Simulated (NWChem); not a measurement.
# SF4 (sulfur tetrafluoride) at HF/pcseg-0

What is the vertical ionisation energy of SF4 (sulfur tetrafluoride) at HF/pcseg-0? 

The calculation is run with NWChem 7.3.0.

**Measured values to compare with.**

NIST CCCBDB quotes, for the gas: dipole moment 0.63 D.

How close the calculation comes is told below.

## (1) The molecule

The species is SF4 (5 atoms), meant as a singlet with charge 0. SMILES: `FS(F)(F)F`. Geometry: relaxed at PBE0-D4/def2-TZVP.

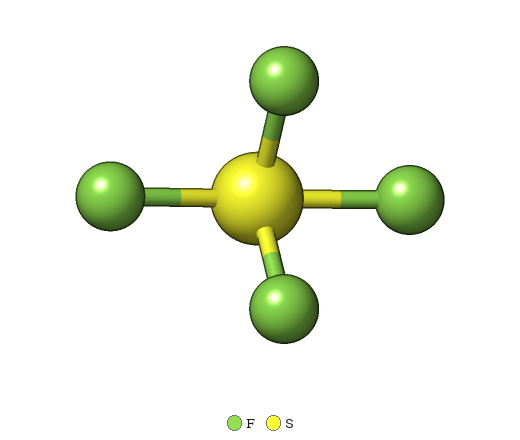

The structure, seen from a chosen angle (fluorine green, sulfur yellow).

## (2) A single-point energy at HF/pcseg-0

Contents of work.nw:

```
start work
title "F4S energy"
memory 2200 mb
geometry units angstroms noautosym nocenter noautoz
  F       -0.561200      -0.228000       1.172800
  S        0.064000      -0.357400      -0.243000
  F        1.536700      -0.462000       0.491400
  F       -1.440100      -0.077300      -0.858200
  F        0.400600       1.124600      -0.563100
end
basis spherical bse
  F library pcseg-0
  S library pcseg-0
end
scf
  thresh 1e-08
  maxiter 80
  noprint "final vectors analysis"
end
task scf energy
```

Run with:

```console
$ nwchem work.nw > work.out
```

Output (excerpt; [...] marks lines left out):

```text
[...]
  functions       =    49
[...]
  wavefunction    = RHF
[...]
         Total SCF energy =   -793.344051214945
      One-electron energy =  -1694.854276286477
      Two-electron energy =    602.791164494078
 Nuclear repulsion energy =    298.719060577453
        Time for solution =      1.7s
[...]
```

It took 2.8 s on 1 thread of Intel Xeon Platinum 8259CL at 2.50GHz (Skylake/Cascade Lake), shared host; peak memory 0.098 GiB.

## (3) The doublet cation, same level

Contents of m1.nw:

```
start m1
memory stack 880 mb heap 220 mb global 1100 mb
charge 1
geometry units angstrom noautosym nocenter noautoz
   F     -0.561200    -0.228000     1.172800
   S      0.064000    -0.357400    -0.243000
   F      1.536700    -0.462000     0.491400
   F     -1.440100    -0.077300    -0.858200
   F      0.400600     1.124600    -0.563100
end
basis "ao basis" spherical bse
   * library pcseg-0
end
scf
   doublet
   uhf
   thresh 1e-08
   maxiter 80
   print low
end
task scf energy
```

Run with:

```console
$ nwchem m1.nw > m1.out
```

Output (excerpt; [...] marks lines left out):

```text
[...]
  functions       =    49
[...]
  wavefunction    = UHF
[...]
         Total SCF energy =   -792.887971396578
      One electron energy =  -1678.815060905450
      Two electron energy =    587.208028931420
 Nuclear repulsion energy =    298.719060577453
                       Sz =      0.5000
                 Sz(Sz+1) =      0.7500
                      S^2 =      0.8566
[...]
```

Wall time 5.1 s (1 thread of Intel Xeon Platinum 8259CL at 2.50GHz (Skylake/Cascade Lake), shared host); peak memory 0.098 GiB.

## (4) What came out

Level: HF/pcseg-0.

| quantity | value |
| --- | --- |
| singlet SF4: total energy | -793.34405 Eh |
| singlet SF4: dipole moment | 1.71 D |
| doublet cation: total energy | -792.88797 Eh |
| doublet cation: ⟨S²⟩ | 0.857 |
| vertical ionisation energy (to the doublet cation) | 12.411 eV |

**Reading.** The vertical ionisation energy comes to 12.41 eV (286 kcal/mol). Mulliken charges (singlet SF4) run from -0.59 on F3 to +2.21 on S2; they depend strongly on the basis. At HF/pcseg-0: Experiment gives 0.63 D for the dipole moment (NIST CCCBDB), so the computed value is 1.08 D (171 %) too high. ⟨S²⟩ (doublet cation) is 0.86 where a pure doublet has 0.75: the reference is spin-contaminated.
